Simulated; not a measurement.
# Run report: P$_{4}$O, geometry relaxation (part 1 of 3)

P$_{4}$O (slab, 10 atoms in the cell), computed with DFT PBEsol, scalar-relativistic, plane waves, PAW, no spin polarisation.

The structure derives from an entry of the Crystallography Open Database. The input holds or restrains some coordinates. Forces given for the steps count only the free coordinates. It belongs to a series of runs on one base structure; here: O2 put at a bridge P-P site. Figures and captions count atoms from 1; the log counts them from 0 in places.

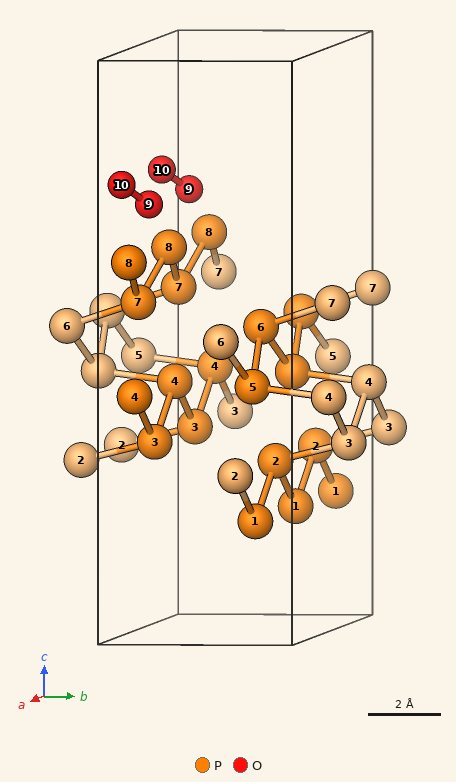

Fig. 1: The starting structure (ball-and-stick view of the 2 × 1 repeat of the cell, with the vacuum cut short, seen slightly off an axis; neighbours outside the cell are drawn fainter; atoms are numbered from 1 in the order of the input). An atom can appear more than once, as a periodic image.

Input file:
```yaml
crystal:
  lattice:
    - [3.3174135828, 0.0, 0.0]
    - [-1.6587067914, 5.1453556592, 0.0]
    - [0.0, 0.0, 27.4326174883]
  atoms:
    - { symbol: P, position: [0.8947174836, 0.7894349672, 0.3098501266] }
    - { symbol: P, position: [0.3947174836, 0.7894349672, 0.3640504368] }
    - { symbol: P, position: [0.6052825164, 0.2105650328, 0.3863498276] }
    - { symbol: P, position: [0.1052825164, 0.2105650328, 0.4405501378] }
    - { symbol: P, position: [0.8866622496, 0.7727546446, 0.4475917045] }
    - { symbol: P, position: [0.3536702477, 0.7066166934, 0.5006853094] }
    - { symbol: P, position: [0.5589677382, 0.1168628312, 0.5286066894] }
    - { symbol: P, position: [0.0893743735, 0.1778451111, 0.5774560974] }
    - { symbol: O, position: [0.5893743735, 1.1778451111, 0.629219295] }
    - { symbol: O, position: [0.8259607454, 1.0858958941, 0.6529137165] }
basis:
  ecutwfc: 420
kpoints:
  mp_grid: { grid: [9, 6, 1] }
hamiltonian:
  xc: pbesol
scf:
  occupations: { method: gaussian, width: 0.1 }
output:
  forces: true
  eigenvalues: true
  write_density: true
  write_potential: true
  elf: true
  volumetric_format: npy
relax:
  adjacent_minimum: "off"
  f_tol: 0.03
  max_steps: 70
  constraints: [{ sites: [0, 1, 2, 3] }]
efield:
  axis: 3
  dipole_correction: true
  ramp_width: 0.04
```

Hardware: 2 threads of Arm Neoverse V2, 24 GiB of memory available, shared host.

Run as:
```bash
dft run input.yaml --threads 2 --pin off --max-ram 5120MiB --backend cpu --events-out ev --progress --plain --runs-dir out
```

What the program printed:
```
Engine: dft, aarch64-unknown-linux-gnu
Pseudopotentials: kind: paw
Pseudopotential: P, paw, valence charge 5, recommended cutoff 420 eV (normal), P.paw
Pseudopotential: O, paw, valence charge 6, recommended cutoff 420 eV (normal), O.paw
Functional definition: PBEsol
  exchange = pbesol_x
  correlation = pbesol_c
Crystal: 10 atoms, lattice volume = 468.255 Å³
Basis set: ecut = 420 eV, 9131 PW (Γ), exchange–correlation on 48×80×384 points (8 copies of the dense FFT grid, shifted against one another)
Bands: 36, of which v1, the nominal top of the filled ones, is band 26 counted from 1 (25 counted from 0)
Symmetry: 1 space group operations
Space group: P1 (ITA 1), of the structure as read, at distance tolerance 7.8e-5 Å
k-points: 28 of 54 (time reversal used)
Non-local potential: P, projectors of the file, l = 0: 2, l = 1: 2, l = 2: 2
Non-local potential: O, projectors of the file, l = 0: 2, l = 1: 2, l = 2: 1
PAW form: soft (Blöchl's): semilocal exchange-correlation on the pseudo side does not see the compensation charge
PAW frozen core: P, regenerated for the run's functional, and the local potential with it (the file was generated under x = pbe(κ = 0.804, μ = 0.2195149727645171), c = pbe(β = 0.06672455060314922))
PAW frozen core: O, regenerated for the run's functional, and the local potential with it (the file was generated under x = pbe(κ = 0.804, μ = 0.2195149727645171), c = pbe(β = 0.06672455060314922))
PAW one-centre angular grid: P, 110 points (default); XC on 64 Gauss nodes
PAW one-centre angular grid: O, 110 points (default); XC on 64 Gauss nodes
Initial density: superposition of atomic densities (neutral atoms: chi_scale 0, normalization atom), corrected by the library's trained network
Initial wavefunctions: pseudopotential atomic-orbital guess
Functional: x = pbesol(κ = 0.804, μ = 0.12345679012345678), c = pbesol(β = 0.046)
SCF iter   1: F=—  HF=-7033.753809 eV  |F-HF|=—  |Δ(HF+E_count)|=         —  Δρ=8.93e-3  dr2=8.10e-1  ethr=1.77e-3  p=-0.074 e·Å  D=-2.86e-2 V/Å  ΔV_dip=0.79 eV  dr2_dipole=6.21e-2  V_vac-E_F(+/−)=6.39/5.60 eV  ⟨swp⟩=11.1  Hψ=7063  notcnv=0  defer=2
efield: sawtooth ramp at fractional position 0.9614 (placed from the atoms, in the widest stretch of the axis that holds none; the zero of the levels goes with the place), width 0.0400; the density the first Hamiltonian is built on has a dipole p = -0.074 e·Å; the dipole correction subtracts the counter field D = -2.86e-2 V/Å, which shifts the + side's vacuum level by +0.79 eV against the − side's; the planar-averaged density in the ramp window peaks in size at 1.4e-6 e/Å³
preconditioner: auto → LDOS  [metal: Δε(μ)=0.016 eV  Ē_g=8.927 eV  σ=0.100 eV  W_gap=0.09  n_scr=42 (ndim 8)  ℏωp=12.1 eV  f_vac=0.592  D(μ)=8.04/eV (n_scr^D=36)  β→1.0]
SCF iter   2: F=—  HF=-7033.676912 eV  |F-HF|=—  |Δ(HF+E_count)|=   7.69e-2  Δρ=3.59e-3  dr2=1.50e-1  ethr=1.56e-3  p=-0.095 e·Å  D=-3.66e-2 V/Å  ΔV_dip=1.00 eV  dr2_dipole=5.70e-2  V_vac-E_F(+/−)=6.22/5.22 eV  ⟨swp⟩=2.2  Hψ=1482  notcnv=0  defer=63
SCF iter   3: F=—  HF=-7033.692521 eV  |F-HF|=—  |Δ(HF+E_count)|=   1.56e-2  Δρ=2.24e-3  dr2=5.37e-2  ethr=2.89e-4  p=-0.081 e·Å  D=-3.14e-2 V/Å  ΔV_dip=0.86 eV  dr2_dipole=6.28e-4  V_vac-E_F(+/−)=6.20/5.34 eV  ⟨swp⟩=2.2  Hψ=1414  notcnv=0  defer=73
SCF iter   4: F=—  HF=-7033.690043 eV  |F-HF|=—  |Δ(HF+E_count)|=   2.48e-3  Δρ=1.48e-3  dr2=1.14e-2  ethr=1.03e-4  p=-0.086 e·Å  D=-3.33e-2 V/Å  ΔV_dip=0.91 eV  dr2_dipole=4.89e-4  V_vac-E_F(+/−)=6.19/5.28 eV  ⟨swp⟩=2.2  Hψ=1295  notcnv=0  defer=73
SCF iter   5: F=—  HF=-7033.691157 eV  |F-HF|=—  |Δ(HF+E_count)|=   1.11e-3  Δρ=1.26e-3  dr2=7.50e-3  ethr=2.20e-5  p=-0.085 e·Å  D=-3.29e-2 V/Å  ΔV_dip=0.90 eV  dr2_dipole=8.77e-5  V_vac-E_F(+/−)=6.19/5.29 eV  ⟨swp⟩=1.8  Hψ=1302  notcnv=0  defer=49
SCF iter   6: F=—  HF=-7033.691295 eV  |F-HF|=—  |Δ(HF+E_count)|=   1.39e-4  Δρ=1.01e-3  dr2=4.67e-3  ethr=1.44e-5  p=-0.085 e·Å  D=-3.28e-2 V/Å  ΔV_dip=0.90 eV  dr2_dipole=1.05e-5  V_vac-E_F(+/−)=6.19/5.29 eV  ⟨swp⟩=1.0  Hψ=935  notcnv=0  defer=49
SCF iter   7: F=—  HF=-7033.691398 eV  |F-HF|=—  |Δ(HF+E_count)|=   1.02e-4  Δρ=6.29e-4  dr2=2.00e-3  ethr=8.98e-6  p=-0.085 e·Å  D=-3.29e-2 V/Å  ΔV_dip=0.90 eV  dr2_dipole=2.01e-5  V_vac-E_F(+/−)=6.19/5.29 eV  ⟨swp⟩=1.3  Hψ=1048  notcnv=0  defer=49
SCF iter   8: F=—  HF=-7033.691562 eV  |F-HF|=—  |Δ(HF+E_count)|=   1.64e-4  Δρ=1.54e-4  dr2=1.68e-4  ethr=3.85e-6  p=-0.085 e·Å  D=-3.28e-2 V/Å  ΔV_dip=0.90 eV  dr2_dipole=3.81e-7  V_vac-E_F(+/−)=6.19/5.29 eV  ⟨swp⟩=2.0  Hψ=1421  notcnv=0  defer=49
SCF iter   9: F=-7033.691606 eV  HF=-7033.691606 eV  |F-HF|=5.06e-7  |Δ(HF+E_count)|=   4.45e-5  Δρ=4.02e-5  dr2=1.27e-5  ethr=4.33e-8  p=-0.084 e·Å  D=-3.26e-2 V/Å  ΔV_dip=0.89 eV  dr2_dipole=6.56e-8  V_vac-E_F(+/−)=6.18/5.29 eV  ⟨swp⟩=21.5  Hψ=12012  notcnv=0
SCF 1 converged in 9 iterations: F = -7033.691606 eV  dr2 = 1.27e-5
  Residual-converged pass: ⟨swp⟩=1.0  Hψ=1121  notcnv=0  max |occ|·‖R‖ = 7.1e-9 eV (tolerance 1.0e-8 eV)  dr2=1.27e-5  dr2_onsite=2.16e-7  max |Δocc| = 6.6e-11
  greatest PAW one-centre occupation: 0.884 electrons in one spin orbital (limit 2), on the O atom at site 9 (counted from 0), in its partial waves of l = 0
relax step   1: F+E_penalty+E_count = -7033.69160551 eV  Δ(F+E_penalty+E_count) = +0.000e0 eV  max|allowed force component| = 2.621e0 eV/Å  Δτ_max = 0.0000 Å  (9 SCF iters, dr2 threshold 2.25e-5 eV, accepted)
Initial density: handed on by an earlier stage of this run
Initial wavefunctions: those handed on with the density
iter 1 solved again at ethr=2.32e-3 eV; its pass at ethr=3.10e-3 eV (dr2=1.21e0 eV) is discarded
SCF iter   1: F=—  HF=-7034.319056 eV  |F-HF|=—  |Δ(HF+E_count)|=         —  Δρ=1.36e-2  dr2=1.21e0  ethr=2.32e-3  p=-0.084 e·Å  D=-3.26e-2 V/Å  ΔV_dip=0.89 eV  dr2_dipole=4.71e-1  V_vac-E_F(+/−)=6.29/5.39 eV  ⟨swp⟩=1.0  Hψ=4875  notcnv=0  defer=58
efield: sawtooth ramp at fractional position 0.9614 (handed on by an earlier solve), width 0.0400; the density the first Hamiltonian is built on has a dipole p = -0.084 e·Å; the dipole correction subtracts the counter field D = -3.26e-2 V/Å, which shifts the + side's vacuum level by +0.89 eV against the − side's; the planar-averaged density in the ramp window peaks in size at 9.0e-7 e/Å³
preconditioner: auto → LDOS  [metal: Δε(μ)=0.010 eV  Ē_g=8.865 eV  σ=0.100 eV  W_gap=0.06  n_scr=42 (ndim 8)  ℏωp=12.1 eV  f_vac=0.587  D(μ)=4.39/eV (n_scr^D=16)  β→1.0]
SCF iter   2: F=—  HF=-7034.260090 eV  |F-HF|=—  |Δ(HF+E_count)|=   5.90e-2  Δρ=8.96e-3  dr2=7.58e-1  ethr=2.32e-3  p=-0.127 e·Å  D=-4.89e-2 V/Å  ΔV_dip=1.34 eV  dr2_dipole=2.61e-1  V_vac-E_F(+/−)=6.57/5.23 eV  ⟨swp⟩=2.0  Hψ=989  notcnv=0  defer=58
SCF iter   3: F=—  HF=-7034.246642 eV  |F-HF|=—  |Δ(HF+E_count)|=   1.34e-2  Δρ=1.95e-3  dr2=2.03e-2  ethr=1.46e-3  p=-0.113 e·Å  D=-4.36e-2 V/Å  ΔV_dip=1.20 eV  dr2_dipole=8.05e-3  V_vac-E_F(+/−)=6.51/5.31 eV  ⟨swp⟩=1.2  Hψ=1225  notcnv=0  defer=75
SCF iter   4: F=—  HF=-7034.247023 eV  |F-HF|=—  |Δ(HF+E_count)|=   3.81e-4  Δρ=5.61e-4  dr2=1.90e-3  ethr=3.91e-5  p=-0.117 e·Å  D=-4.54e-2 V/Å  ΔV_dip=1.24 eV  dr2_dipole=3.37e-4  V_vac-E_F(+/−)=6.54/5.30 eV  ⟨swp⟩=1.6  Hψ=983  notcnv=0  defer=77
SCF iter   5: F=—  HF=-7034.247124 eV  |F-HF|=—  |Δ(HF+E_count)|=   1.02e-4  Δρ=4.30e-4  dr2=1.14e-3  ethr=3.66e-6  p=-0.119 e·Å  D=-4.61e-2 V/Å  ΔV_dip=1.26 eV  dr2_dipole=9.79e-5  V_vac-E_F(+/−)=6.56/5.30 eV  ⟨swp⟩=2.0  Hψ=1275  notcnv=0  defer=77
SCF iter   6: F=—  HF=-7034.247148 eV  |F-HF|=—  |Δ(HF+E_count)|=   2.38e-5  Δρ=3.48e-4  dr2=5.20e-4  ethr=2.20e-6  p=-0.120 e·Å  D=-4.63e-2 V/Å  ΔV_dip=1.27 eV  dr2_dipole=6.82e-8  V_vac-E_F(+/−)=6.57/5.30 eV  ⟨swp⟩=1.0  Hψ=928  notcnv=0  defer=77
SCF iter   7: F=—  HF=-7034.247154 eV  |F-HF|=—  |Δ(HF+E_count)|=   6.26e-6  Δρ=2.10e-4  dr2=2.12e-4  ethr=1.00e-6  p=-0.121 e·Å  D=-4.66e-2 V/Å  ΔV_dip=1.28 eV  dr2_dipole=3.95e-7  V_vac-E_F(+/−)=6.58/5.30 eV  ⟨swp⟩=1.5  Hψ=977  notcnv=0  defer=77
SCF iter   8: F=-7034.247160 eV  HF=-7034.247186 eV  |F-HF|=2.58e-5  |Δ(HF+E_count)|=   3.19e-5  Δρ=7.29e-5  dr2=4.36e-5  ethr=1.92e-7  p=-0.121 e·Å  D=-4.67e-2 V/Å  ΔV_dip=1.28 eV  dr2_dipole=5.27e-6  V_vac-E_F(+/−)=6.58/5.30 eV  ⟨swp⟩=23.7  Hψ=11799  notcnv=0
SCF 2 converged in 8 iterations: F = -7034.247160 eV  dr2 = 4.36e-5
  greatest PAW one-centre occupation: 0.883 electrons in one spin orbital (limit 2), on the O atom at site 9 (counted from 0), in its partial waves of l = 0
relax step   2: F+E_penalty+E_count = -7034.24716020 eV  Δ(F+E_penalty+E_count) = -5.556e-1 eV  max|allowed force component| = 1.673e0 eV/Å  Δτ_max = 0.1932 Å  (8 SCF iters, dr2 threshold 1.00e-4 eV, accepted)
[... from here on the SCF iterations and repeated set-up lines of each step are left out, up to the last step ...]
SCF 3 converged in 9 iterations: F = -7034.585008 eV  dr2 = 2.54e-6
relax step   3: F+E_penalty+E_count = -7034.58500850 eV  Δ(F+E_penalty+E_count) = -3.378e-1 eV  max|allowed force component| = 2.233e0 eV/Å  Δτ_max = 0.1950 Å  (9 SCF iters, dr2 threshold 1.00e-4 eV, accepted)
SCF 4 converged in 8 iterations: F = -7035.005543 eV  dr2 = 1.80e-5
relax step   4: F+E_penalty+E_count = -7035.00554341 eV  Δ(F+E_penalty+E_count) = -4.205e-1 eV  max|allowed force component| = 2.149e0 eV/Å  Δτ_max = 0.1937 Å  (8 SCF iters, dr2 threshold 1.00e-4 eV, accepted)
SCF 5 converged in 6 iterations: F = -7035.315060 eV  dr2 = 4.68e-5
relax step   5: F+E_penalty+E_count = -7035.31505984 eV  Δ(F+E_penalty+E_count) = -3.095e-1 eV  max|allowed force component| = 1.115e0 eV/Å  Δτ_max = 0.2000 Å  (6 SCF iters, dr2 threshold 1.00e-4 eV, accepted)
SCF 6 converged in 8 iterations: F = -7035.590731 eV  dr2 = 1.86e-5
relax step   6: F+E_penalty+E_count = -7035.59073096 eV  Δ(F+E_penalty+E_count) = -2.757e-1 eV  max|allowed force component| = 1.030e0 eV/Å  Δτ_max = 0.1948 Å  (8 SCF iters, dr2 threshold 1.00e-4 eV, accepted)
SCF 7 converged in 5 iterations: F = -7035.913259 eV  dr2 = 2.39e-5
relax step   7: F+E_penalty+E_count = -7035.91325900 eV  Δ(F+E_penalty+E_count) = -3.225e-1 eV  max|allowed force component| = 9.582e-1 eV/Å  Δτ_max = 0.1959 Å  (5 SCF iters, dr2 threshold 1.00e-4 eV, accepted)
SCF 8 converged in 5 iterations: F = -7036.015494 eV  dr2 = 4.50e-5
relax step   8: F+E_penalty+E_count = -7036.01549393 eV  Δ(F+E_penalty+E_count) = -1.022e-1 eV  max|allowed force component| = 8.961e-1 eV/Å  Δτ_max = 0.1932 Å  (5 SCF iters, dr2 threshold 1.00e-4 eV, accepted)
SCF 9 converged in 6 iterations: F = -7036.090362 eV  dr2 = 1.74e-6
relax step   9: F+E_penalty+E_count = -7036.09036234 eV  Δ(F+E_penalty+E_count) = -7.487e-2 eV  max|allowed force component| = 8.020e-1 eV/Å  Δτ_max = 0.2000 Å  (6 SCF iters, dr2 threshold 1.00e-4 eV, accepted)
SCF 10 converged in 6 iterations: F = -7036.164676 eV  dr2 = 1.89e-6
relax step  10: F+E_penalty+E_count = -7036.16467580 eV  Δ(F+E_penalty+E_count) = -7.431e-2 eV  max|allowed force component| = 4.115e-1 eV/Å  Δτ_max = 0.1960 Å  (6 SCF iters, dr2 threshold 1.00e-4 eV, accepted)
SCF 11 converged in 6 iterations: F = -7036.224095 eV  dr2 = 4.14e-6
relax step  11: F+E_penalty+E_count = -7036.22409527 eV  Δ(F+E_penalty+E_count) = -5.942e-2 eV  max|allowed force component| = 5.915e-1 eV/Å  Δτ_max = 0.2000 Å  (6 SCF iters, dr2 threshold 4.46e-5 eV, accepted)
SCF 12 converged in 6 iterations: F = -7036.283242 eV  dr2 = 9.75e-6
relax step  12: F+E_penalty+E_count = -7036.28324180 eV  Δ(F+E_penalty+E_count) = -5.915e-2 eV  max|allowed force component| = 4.186e-1 eV/Å  Δτ_max = 0.1919 Å  (6 SCF iters, dr2 threshold 9.21e-5 eV, accepted)
SCF 13 converged in 7 iterations: F = -7036.323587 eV  dr2 = 3.13e-6
relax step  13: F+E_penalty+E_count = -7036.32358745 eV  Δ(F+E_penalty+E_count) = -4.035e-2 eV  max|allowed force component| = 5.400e-1 eV/Å  Δτ_max = 0.1913 Å  (7 SCF iters, dr2 threshold 8.78e-5 eV, accepted)
SCF 14 converged in 7 iterations: F = -7036.394003 eV  dr2 = 2.39e-6
relax step  14: F+E_penalty+E_count = -7036.39400263 eV  Δ(F+E_penalty+E_count) = -7.042e-2 eV  max|allowed force component| = 9.144e-1 eV/Å  Δτ_max = 0.2000 Å  (7 SCF iters, dr2 threshold 1.00e-4 eV, accepted)
SCF 15 converged in 7 iterations: F = -7036.563982 eV  dr2 = 7.87e-6
relax step  15: F+E_penalty+E_count = -7036.56398235 eV  Δ(F+E_penalty+E_count) = -1.700e-1 eV  max|allowed force component| = 1.239e0 eV/Å  Δτ_max = 0.1964 Å  (7 SCF iters, dr2 threshold 1.00e-4 eV, accepted)
SCF 16 converged in 8 iterations: F = -7037.008774 eV  dr2 = 9.93e-6
relax step  16: F+E_penalty+E_count = -7037.00877392 eV  Δ(F+E_penalty+E_count) = -4.448e-1 eV  max|allowed force component| = 2.462e0 eV/Å  Δτ_max = 0.1901 Å  (8 SCF iters, dr2 threshold 1.00e-4 eV, accepted)
SCF 17 converged in 9 iterations: F = -7037.775272 eV  dr2 = 2.66e-5
relax step  17: F+E_penalty+E_count = -7037.77527173 eV  Δ(F+E_penalty+E_count) = -7.665e-1 eV  max|allowed force component| = 2.949e0 eV/Å  Δτ_max = 0.1948 Å  (9 SCF iters, dr2 threshold 1.00e-4 eV, accepted)
SCF 18 converged in 6 iterations: F = -7038.456719 eV  dr2 = 1.38e-5
relax step  18: F+E_penalty+E_count = -7038.45671873 eV  Δ(F+E_penalty+E_count) = -6.814e-1 eV  max|allowed force component| = 2.394e0 eV/Å  Δτ_max = 0.1954 Å  (6 SCF iters, dr2 threshold 1.00e-4 eV, accepted)
SCF 19 converged in 6 iterations: F = -7038.818821 eV  dr2 = 1.72e-5
relax step  19: F+E_penalty+E_count = -7038.81882076 eV  Δ(F+E_penalty+E_count) = -3.621e-1 eV  max|allowed force component| = 1.503e0 eV/Å  Δτ_max = 0.1948 Å  (6 SCF iters, dr2 threshold 1.00e-4 eV, accepted)
SCF 20 converged in 6 iterations: F = -7039.002278 eV  dr2 = 1.03e-5
relax step  20: F+E_penalty+E_count = -7039.00227842 eV  Δ(F+E_penalty+E_count) = -1.835e-1 eV  max|allowed force component| = 9.238e-1 eV/Å  Δτ_max = 0.2000 Å  (6 SCF iters, dr2 threshold 1.00e-4 eV, accepted)
SCF 21 converged in 7 iterations: F = -7039.166203 eV  dr2 = 2.56e-6
relax step  21: F+E_penalty+E_count = -7039.16620315 eV  Δ(F+E_penalty+E_count) = -1.639e-1 eV  max|allowed force component| = 5.859e-1 eV/Å  Δτ_max = 0.2000 Å  (7 SCF iters, dr2 threshold 1.00e-4 eV, accepted)
SCF 22 converged in 7 iterations: F = -7039.227303 eV  dr2 = 1.37e-5
relax step  22: F+E_penalty+E_count = -7039.22730284 eV  Δ(F+E_penalty+E_count) = -6.110e-2 eV  max|allowed force component| = 4.655e-1 eV/Å  Δτ_max = 0.2000 Å  (7 SCF iters, dr2 threshold 1.00e-4 eV, accepted)
SCF 23 converged in 7 iterations: F = -7039.238527 eV  dr2 = 6.86e-6
relax step  23: F+E_penalty+E_count = -7039.23852745 eV  Δ(F+E_penalty+E_count) = -1.122e-2 eV  max|allowed force component| = 7.366e-1 eV/Å  Δτ_max = 0.2000 Å  (7 SCF iters, dr2 threshold 8.71e-5 eV, accepted)
SCF 24 converged in 7 iterations: F = -7039.242823 eV  dr2 = 8.85e-6
relax step  24: F+E_penalty+E_count = -7039.24282267 eV  Δ(F+E_penalty+E_count) = -4.295e-3 eV  max|allowed force component| = 1.110e0 eV/Å  Δτ_max = 0.2000 Å  (7 SCF iters, dr2 threshold 1.00e-4 eV, accepted)
SCF 25 converged in 7 iterations: F = -7039.285617 eV  dr2 = 2.22e-6
relax step  25: F+E_penalty+E_count = -7039.28561689 eV  Δ(F+E_penalty+E_count) = -4.279e-2 eV  max|allowed force component| = 2.445e-1 eV/Å  Δτ_max = 0.1096 Å  (7 SCF iters, dr2 threshold 1.00e-4 eV, accepted)
SCF 26 converged in 8 iterations: F = -7039.291925 eV  dr2 = 9.42e-8
relax step  26: F+E_penalty+E_count = -7039.29192495 eV  Δ(F+E_penalty+E_count) = -6.308e-3 eV  max|allowed force component| = 1.378e-1 eV/Å  Δτ_max = 0.0595 Å  (8 SCF iters, dr2 threshold 3.74e-6 eV, accepted)
SCF 27 converged in 8 iterations: F = -7039.296231 eV  dr2 = 4.30e-7
```

Time and hardware: the PBEsol relaxation behind this (10 atoms in its input) took 17 min (wall time) on 2 threads of Arm Neoverse V2. The machine was shared, so the time is rough. The program was a development build.
